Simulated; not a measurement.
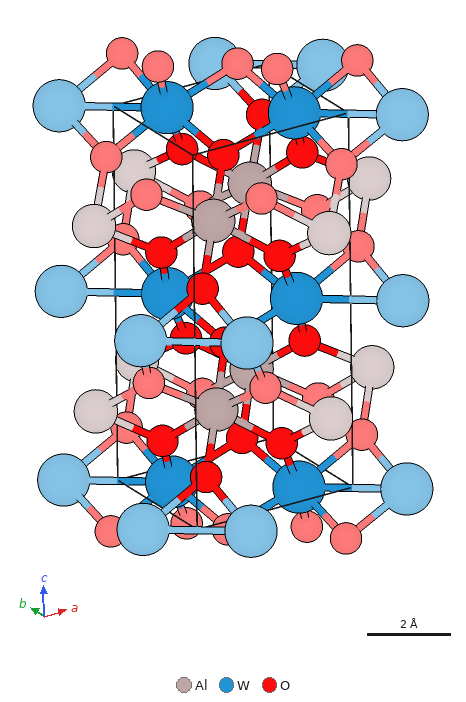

*The structure as given in the input (ball-and-stick view of the cell of the calculation, seen slightly off an axis; neighbours outside the cell are drawn fainter).*

**Al4W4O15: nudged elastic band (part 1 of 3)**

- system: Al4W4O15 (defect cell, 23 atoms in the cell)
- method: DFT with PBE, PAW plane waves, no spin polarisation

The structure derives from an entry of the Crystallography Open Database.

## Input
```yaml
crystal:
  lattice:
    - [4.604243, 2.896373, 0.0]
    - [4.604243, -2.896373, 0.0]
    - [0.368482, 0.0, -9.214314]
  atoms:
    - { symbol: Al, position: [0.26318802, 0.25908311, 0.25639489] }
    - { symbol: Al, position: [0.73770384, 0.74661162, 0.24665091] }
    - { symbol: W, position: [0.77229723, 0.23315868, -0.00480587] }
    - { symbol: W, position: [0.22878171, 0.77048966, -0.00038764] }
    - { symbol: O, position: [0.39994808, 0.9040465, 0.34626677] }
    - { symbol: O, position: [0.09315097, 0.61062911, 0.14583021] }
    - { symbol: O, position: [0.596683, 0.09689318, 0.15014402] }
    - { symbol: O, position: [0.90113635, 0.39329963, 0.35096512] }
    - { symbol: O, position: [0.11681951, 0.10999457, 0.1124761] }
    - { symbol: O, position: [0.40061598, 0.40977699, 0.3998572] }
    - { symbol: O, position: [0.59594575, 0.5969587, 0.09855933] }
    - { symbol: Al, position: [0.25997617, 0.2624737, 0.76069691] }
    - { symbol: Al, position: [0.74014483, 0.74563537, 0.74171954] }
    - { symbol: W, position: [0.76885468, 0.22824959, 0.50045035] }
    - { symbol: W, position: [0.22266665, 0.78018194, 0.50195831] }
    - { symbol: O, position: [0.3933134, 0.91193836, 0.85157929] }
    - { symbol: O, position: [0.09622629, 0.60133578, 0.64976709] }
    - { symbol: O, position: [0.60016663, 0.10151596, 0.64978716] }
    - { symbol: O, position: [0.9031222, 0.39880801, 0.85283606] }
    - { symbol: O, position: [0.1135517, 0.11791752, 0.61509219] }
    - { symbol: O, position: [0.89177429, 0.88100309, 0.89091964] }
    - { symbol: O, position: [0.40185569, 0.40676417, 0.90118157] }
    - { symbol: O, position: [0.59062741, 0.60598056, 0.59565569] }
kpoints:
  mp_grid: { grid: [3, 3, 2] }
magnetization:
  spin_polarized: false
scf:
  occupations: { method: fermi_dirac, width: 0.05 }
hamiltonian:
  pseudopotentials: { kind: paw }
  xc: pbe
basis:
  ecutwfc: 420
neb:
  images: 3
  relax_end_points: true
  climbing: true
  f_tol: 0.05
  max_iterations: 40
  order_check: false
  final_atoms:
    - { symbol: Al, position: [0.26318802, 0.25908311, 0.25639489] }
    - { symbol: Al, position: [0.73770384, 0.74661162, 0.24665091] }
    - { symbol: W, position: [0.77229723, 0.23315868, -0.00480587] }
    - { symbol: W, position: [0.22878171, 0.77048966, -0.00038764] }
    - { symbol: O, position: [0.39994808, 0.9040465, 0.34626677] }
    - { symbol: O, position: [-0.11812645, 0.88431407, 0.39031196] }
    - { symbol: O, position: [0.596683, 0.09689318, 0.15014402] }
    - { symbol: O, position: [0.90113635, 0.39329963, 0.35096512] }
    - { symbol: O, position: [0.11681951, 0.10999457, 0.1124761] }
    - { symbol: O, position: [0.40061598, 0.40977699, 0.3998572] }
    - { symbol: O, position: [0.59594575, 0.5969587, 0.09855933] }
    - { symbol: Al, position: [0.25997617, 0.2624737, 0.76069691] }
    - { symbol: Al, position: [0.74014483, 0.74563537, 0.74171954] }
    - { symbol: W, position: [0.76885468, 0.22824959, 0.50045035] }
    - { symbol: W, position: [0.22266665, 0.78018194, 0.50195831] }
    - { symbol: O, position: [0.3933134, 0.91193836, 0.85157929] }
    - { symbol: O, position: [0.09622629, 0.60133578, 0.64976709] }
    - { symbol: O, position: [0.60016663, 0.10151596, 0.64978716] }
    - { symbol: O, position: [0.9031222, 0.39880801, 0.85283606] }
    - { symbol: O, position: [0.1135517, 0.11791752, 0.61509219] }
    - { symbol: O, position: [0.89177429, 0.88100309, 0.89091964] }
    - { symbol: O, position: [0.40185569, 0.40676417, 0.90118157] }
    - { symbol: O, position: [0.59062741, 0.60598056, 0.59565569] }
```

Run on 4 threads of Arm Neoverse V1, 24 GiB of memory available, shared host.

Launch command:
```bash
dft run input.yaml --threads 4 --pin off --max-ram 8192MiB --backend cpu --events-out ev --progress --plain --runs-dir out
```

## Output
```
Warning: neb: disabling space-group detection — the band's intermediate images generally break the endpoint symmetry, so no spatial operation reduces the k-mesh or symmetrises the density, except that a semilocal band can use its path's symmetry ahead of convergence; time reversal is kept, so that k and −k are solved as one point where they differ and the mesh holds both, and exact exchange and, on two spinor components, a DFT+U term hold to it where the run has them: on two components no moment then forms, and a state that bears one, which a typed moment (crystal.atoms[].spin; refused beside efield: under a hybrid functional) reaches, can lie lower, under hf by electronvolts; crystal.symmetry.detect: false (a key that needs symmetry detection or time reversal refuses this as the deck is read) with time_reversal: false beside it drops time reversal too
Engine: dft, aarch64-unknown-linux-gnu
Pseudopotentials: kind: paw
Pseudopotential: Al, paw, valence charge 3, recommended cutoff 420 eV (normal), Al.paw
Pseudopotential: W, paw, valence charge 14, recommended cutoff 420 eV (normal), W.paw
Pseudopotential: O, paw, valence charge 6, recommended cutoff 420 eV (normal), O.paw
Functional definition: PBE
  parameter kappa = 0.804
  parameter beta = 0.06672455060314922
  exchange = pbe_x(kappa = kappa, mu = beta*pi^2/3)
  correlation = pbe_c(beta = beta)
parallel-image band execution: 3 concurrent image workers
NEB image 0
Crystal: 23 atoms, lattice volume = 245.757 Å³
Basis set: ecut = 420 eV, 4809 PW (Γ), exchange–correlation on 80×80×128 points (8 copies of the dense FFT grid, shifted against one another)
Bands: 102, of which v1, the nominal top of the filled ones, is band 79 counted from 1 (78 counted from 0)
Symmetry: 1 space group operations
k-points: 10 of 18 (time reversal used)
Non-local potential: Al, projectors of the file, l = 0: 2, l = 1: 2, l = 2: 1
Non-local potential: W, projectors of the file, l = 0: 3, l = 1: 2, l = 2: 2, l = 3: 1
Non-local potential: O, projectors of the file, l = 0: 2, l = 1: 2, l = 2: 1
PAW form: soft (Blöchl's): semilocal exchange-correlation on the pseudo side does not see the compensation charge
PAW one-centre angular grid: Al, 110 points (default); XC on 64 Gauss nodes
PAW one-centre angular grid: W, 590 points (default); XC on 64 Gauss nodes
PAW one-centre angular grid: O, 110 points (default); XC on 64 Gauss nodes
Initial density: superposition of atomic densities (neutral atoms: chi_scale 0, normalization atom), corrected by the library's trained network
Initial wavefunctions: pseudopotential atomic-orbital guess
Functional: x = pbe(κ = 0.804, μ = 0.2195149727645171), c = pbe(β = 0.06672455060314922)
SCF iter   1: F=—  HF=-52216.782721 eV  |F-HF|=—  |Δ(HF+E_count)|=         —  Δρ=8.97e-3  dr2=3.95e-1  ethr=1.77e-3  ⟨swp⟩=6.0  Hψ=4097  notcnv=0  defer=62
preconditioner: auto → Resta (q_TF=auto, 2.535 Å⁻¹)  ε∞=5.5  [insulator: Δε(μ)=0.205 eV  Ē_g=12.570 eV  σ=0.050 eV  W_gap=0.76  n_scr=66 (ndim 8)  ℏωp=26.6 eV  f_vac=0.001  D(μ)=1.96/eV (n_scr^D=2)  ε∞_Penn≈5.5]
SCF iter   2: F=—  HF=-52216.749025 eV  |F-HF|=—  |Δ(HF+E_count)|=   3.37e-2  Δρ=4.33e-3  dr2=1.17e-1  ethr=2.50e-4  ⟨swp⟩=1.1  Hψ=1181  notcnv=0  defer=108
SCF iter   3: F=—  HF=-52216.733509 eV  |F-HF|=—  |Δ(HF+E_count)|=   1.55e-2  Δρ=8.87e-4  dr2=1.06e-2  ethr=7.43e-5  ⟨swp⟩=2.0  Hψ=921  notcnv=0  defer=108
SCF iter   4: F=—  HF=-52216.731831 eV  |F-HF|=—  |Δ(HF+E_count)|=   1.68e-3  Δρ=3.94e-4  dr2=9.01e-4  ethr=6.74e-6  ⟨swp⟩=2.0  Hψ=1194  notcnv=0  defer=108
SCF iter   5: F=—  HF=-52216.731681 eV  |F-HF|=—  |Δ(HF+E_count)|=   1.50e-4  Δρ=1.50e-4  dr2=4.99e-5  ethr=5.70e-7  ⟨swp⟩=2.0  Hψ=1347  notcnv=0  defer=108
SCF iter   6: F=—  HF=-52216.732077 eV  |F-HF|=—  |Δ(HF+E_count)|=   3.96e-4  Δρ=3.70e-5  dr2=3.32e-6  ethr=3.16e-8  ⟨swp⟩=2.0  Hψ=1487  notcnv=0  defer=108
SCF iter   7: F=—  HF=-52216.732077 eV  |F-HF|=—  |Δ(HF+E_count)|=   1.49e-7  Δρ=1.20e-5  dr2=2.98e-7  ethr=2.10e-9  ⟨swp⟩=2.0  Hψ=1508  notcnv=0  defer=108
SCF iter   8: F=-52216.732077 eV  HF=-52216.732077 eV  |F-HF|=4.37e-11  |Δ(HF+E_count)|=   2.83e-8  Δρ=2.58e-6  dr2=1.43e-8  ethr=6.33e-11  ⟨swp⟩=4.7  Hψ=3292  notcnv=0
SCF 1 converged in 8 iterations: F = -52216.732077 eV  dr2 = 1.43e-8
  greatest PAW one-centre occupation: 1.000 electrons in one spin orbital (limit 2), on the W atom at site 3 (counted from 0), in its partial waves of l = 0
NSCF: frozen V_eff on 10 k-points
NEB image 4
SCF iter   1: F=—  HF=-52216.118975 eV  |F-HF|=—  |Δ(HF+E_count)|=         —  Δρ=1.04e-2  dr2=4.94e-1  ethr=1.77e-3  ⟨swp⟩=6.0  Hψ=4063  notcnv=0  defer=56
preconditioner: auto → Resta (q_TF=auto, 2.535 Å⁻¹)  ε∞=5.5  [insulator: Δε(μ)=0.300 eV  Ē_g=12.504 eV  σ=0.050 eV  W_gap=0.90  n_scr=66 (ndim 8)  ℏωp=26.6 eV  f_vac=0.000  D(μ)=0.91/eV (n_scr^D=2)  ε∞_Penn≈5.5]
SCF iter   2: F=—  HF=-52216.055240 eV  |F-HF|=—  |Δ(HF+E_count)|=   6.37e-2  Δρ=4.66e-3  dr2=6.68e-2  ethr=3.12e-4  ⟨swp⟩=2.0  Hψ=1286  notcnv=0  defer=121
SCF iter   3: F=—  HF=-52216.047570 eV  |F-HF|=—  |Δ(HF+E_count)|=   7.67e-3  Δρ=1.31e-3  dr2=6.83e-3  ethr=4.23e-5  ⟨swp⟩=2.0  Hψ=965  notcnv=0  defer=125
SCF iter   4: F=—  HF=-52216.047485 eV  |F-HF|=—  |Δ(HF+E_count)|=   8.56e-5  Δρ=6.18e-4  dr2=2.21e-3  ethr=4.32e-6  ⟨swp⟩=2.3  Hψ=1421  notcnv=0  defer=125
SCF iter   5: F=—  HF=-52216.047231 eV  |F-HF|=—  |Δ(HF+E_count)|=   2.53e-4  Δρ=1.05e-4  dr2=3.95e-5  ethr=1.40e-6  ⟨swp⟩=2.0  Hψ=905  notcnv=0  defer=125
SCF iter   6: F=—  HF=-52216.047602 eV  |F-HF|=—  |Δ(HF+E_count)|=   3.71e-4  Δρ=4.24e-5  dr2=8.99e-6  ethr=2.50e-8  ⟨swp⟩=2.0  Hψ=1396  notcnv=0  defer=126
SCF iter   7: F=—  HF=-52216.047602 eV  |F-HF|=—  |Δ(HF+E_count)|=   6.00e-9  Δρ=1.01e-5  dr2=3.60e-7  ethr=5.69e-9  ⟨swp⟩=3.0  Hψ=1457  notcnv=0  defer=126
SCF iter   8: F=-52216.047602 eV  HF=-52216.047602 eV  |F-HF|=2.55e-9  |Δ(HF+E_count)|=   6.83e-8  Δρ=2.17e-6  dr2=1.48e-8  ethr=6.33e-11  ⟨swp⟩=4.6  Hψ=3280  notcnv=0
SCF 2 converged in 8 iterations: F = -52216.047602 eV  dr2 = 1.48e-8
[... from here on the iterations of each SCF are left out, up to the last one ...]
NSCF: frozen V_eff on 10 k-points
NEB end point (image 0): max|allowed force component| = 1.892e0 eV/Å (the criterion of neb.relax_end_points is 1.000e-2)
NEB end point (image 4): max|allowed force component| = 2.226e0 eV/Å (the criterion of neb.relax_end_points is 1.000e-2)
NEB image 0, for its relaxation
Initial density: handed on by an earlier stage of this run
Initial wavefunctions: those handed on with the density
preconditioner: auto → Resta (q_TF=auto, 2.535 Å⁻¹)  ε∞=5.5  [insulator: Δε(μ)=0.206 eV  Ē_g=12.567 eV  σ=0.050 eV  W_gap=0.76  n_scr=66 (ndim 8)  ℏωp=26.6 eV  f_vac=0.000  D(μ)=2.28/eV (n_scr^D=6)  ε∞_Penn≈5.5]
SCF 3 converged in 6 iterations: F = -52216.732077 eV  dr2 = 2.01e-12
NEB image 0, for its relaxation
preconditioner: auto → Resta (q_TF=auto, 2.535 Å⁻¹)  ε∞=5.5  [insulator: Δε(μ)=0.166 eV  Ē_g=12.590 eV  σ=0.050 eV  W_gap=0.66  n_scr=66 (ndim 8)  ℏωp=26.6 eV  f_vac=0.000  D(μ)=2.76/eV (n_scr^D=10)  ε∞_Penn≈5.5]
SCF 4 converged in 7 iterations: F = -52217.116090 eV  dr2 = 6.49e-8
NEB image 0, for its relaxation
preconditioner: auto → Kerker (q_TF=auto, 2.535 Å⁻¹)  [metal: Δε(μ)=0.106 eV  Ē_g=12.559 eV  σ=0.050 eV  W_gap=0.46  n_scr=66 (ndim 8)  ℏωp=26.6 eV  f_vac=0.001  D(μ)=4.13/eV (n_scr^D=22)]
preconditioner: auto → Resta (q_TF=auto, 2.535 Å⁻¹)  ε∞=5.5  [insulator: Δε(μ)=0.118 eV  Ē_g=12.558 eV  σ=0.050 eV  W_gap=0.51  n_scr=66 (ndim 8)  ℏωp=26.6 eV  f_vac=0.001  D(μ)=3.93/eV (n_scr^D=22)  ε∞_Penn≈5.5]
SCF 5 converged in 7 iterations: F = -52217.195226 eV  dr2 = 4.67e-8
NEB image 0, for its relaxation
preconditioner: auto → Kerker (q_TF=auto, 2.535 Å⁻¹)  [metal: Δε(μ)=0.098 eV  Ē_g=12.566 eV  σ=0.050 eV  W_gap=0.40  n_scr=66 (ndim 8)  ℏωp=26.6 eV  f_vac=0.002  D(μ)=5.81/eV (n_scr^D=36)]
SCF 6 converged in 9 iterations: F = -52217.239691 eV  dr2 = 6.20e-8
NEB image 0, for its relaxation
preconditioner: auto → Kerker (q_TF=auto, 2.535 Å⁻¹)  [metal: Δε(μ)=0.071 eV  Ē_g=12.566 eV  σ=0.050 eV  W_gap=0.32  n_scr=66 (ndim 8)  ℏωp=26.6 eV  f_vac=0.002  D(μ)=5.05/eV (n_scr^D=32)]
SCF 7 converged in 8 iterations: F = -52217.244805 eV  dr2 = 2.18e-8
NEB image 0, for its relaxation
preconditioner: auto → Kerker (q_TF=auto, 2.535 Å⁻¹)  [metal: Δε(μ)=0.075 eV  Ē_g=12.566 eV  σ=0.050 eV  W_gap=0.34  n_scr=66 (ndim 8)  ℏωp=26.6 eV  f_vac=0.002  D(μ)=5.00/eV (n_scr^D=32)]
SCF 8 converged in 7 iterations: F = -52217.245242 eV  dr2 = 1.60e-8
NEB image 0, for its relaxation
preconditioner: auto → Kerker (q_TF=auto, 2.535 Å⁻¹)  [metal: Δε(μ)=0.072 eV  Ē_g=12.566 eV  σ=0.050 eV  W_gap=0.33  n_scr=66 (ndim 8)  ℏωp=26.6 eV  f_vac=0.002  D(μ)=5.04/eV (n_scr^D=32)]
SCF 9 converged in 6 iterations: F = -52217.245295 eV  dr2 = 1.15e-8
NEB image 0
SCF 10 converged in 6 iterations: F = -52217.245295 eV  dr2 = 2.29e-11
NSCF: frozen V_eff on 10 k-points
NEB end point (image 0): relaxed in 50 SCF iterations, 0.513218 eV lower, largest move of an atom 0.138 Å; not tested for a saddle point
NEB image 4, for its relaxation
preconditioner: auto → Resta (q_TF=auto, 2.535 Å⁻¹)  ε∞=5.5  [insulator: Δε(μ)=0.135 eV  Ē_g=12.508 eV  σ=0.050 eV  W_gap=0.59  n_scr=66 (ndim 8)  ℏωp=26.6 eV  f_vac=0.000  D(μ)=3.57/eV (n_scr^D=22)  ε∞_Penn≈5.5]
SCF 11 converged in 6 iterations: F = -52216.047602 eV  dr2 = 1.18e-11
NEB image 4, for its relaxation
preconditioner: auto → Kerker (q_TF=auto, 2.535 Å⁻¹)  [metal: Δε(μ)=0.069 eV  Ē_g=12.534 eV  σ=0.050 eV  W_gap=0.30  n_scr=66 (ndim 8)  ℏωp=26.6 eV  f_vac=0.000  D(μ)=5.95/eV (n_scr^D=36)]
SCF 12 converged in 10 iterations: F = -52216.449179 eV  dr2 = 4.42e-8
NEB image 4, for its relaxation
preconditioner: auto → Kerker (q_TF=auto, 2.535 Å⁻¹)  [metal: Δε(μ)=0.110 eV  Ē_g=12.612 eV  σ=0.050 eV  W_gap=0.41  n_scr=66 (ndim 8)  ℏωp=26.6 eV  f_vac=0.002  D(μ)=5.13/eV (n_scr^D=32)]
SCF 13 converged in 11 iterations: F = -52216.538417 eV  dr2 = 6.36e-8
NEB image 4, for its relaxation
preconditioner: auto → Kerker (q_TF=auto, 2.535 Å⁻¹)  [metal: Δε(μ)=0.039 eV  Ē_g=12.555 eV  σ=0.050 eV  W_gap=0.19  n_scr=66 (ndim 8)  ℏωp=26.6 eV  f_vac=0.003  D(μ)=7.31/eV (n_scr^D=46)]
SCF 14 converged in 9 iterations: F = -52216.714001 eV  dr2 = 5.13e-8
NEB image 4, for its relaxation
preconditioner: auto → Kerker (q_TF=auto, 2.535 Å⁻¹)  [metal: Δε(μ)=0.040 eV  Ē_g=12.564 eV  σ=0.050 eV  W_gap=0.19  n_scr=66 (ndim 8)  ℏωp=26.6 eV  f_vac=0.003  D(μ)=7.28/eV (n_scr^D=42)]
SCF 15 converged in 10 iterations: F = -52216.754849 eV  dr2 = 1.33e-8
NEB image 4, for its relaxation
preconditioner: auto → Kerker (q_TF=auto, 2.535 Å⁻¹)  [metal: Δε(μ)=0.006 eV  Ē_g=12.562 eV  σ=0.050 eV  W_gap=0.03  n_scr=66 (ndim 8)  ℏωp=26.6 eV  f_vac=0.004  D(μ)=7.06/eV (n_scr^D=42)]
SCF 16 converged in 10 iterations: F = -52216.784030 eV  dr2 = 1.13e-8
NEB image 4, for its relaxation
preconditioner: auto → Kerker (q_TF=auto, 2.535 Å⁻¹)  [metal: Δε(μ)=0.034 eV  Ē_g=12.560 eV  σ=0.050 eV  W_gap=0.16  n_scr=66 (ndim 8)  ℏωp=26.6 eV  f_vac=0.006  D(μ)=7.46/eV (n_scr^D=46)]
SCF 17 converged in 9 iterations: F = -52216.770807 eV  dr2 = 5.33e-8
```

Timing: the run behind this (23 atoms in its input) took 6.4 min of wall time on 4 threads of Arm Neoverse V1. The machine was shared, and the program was a development build.
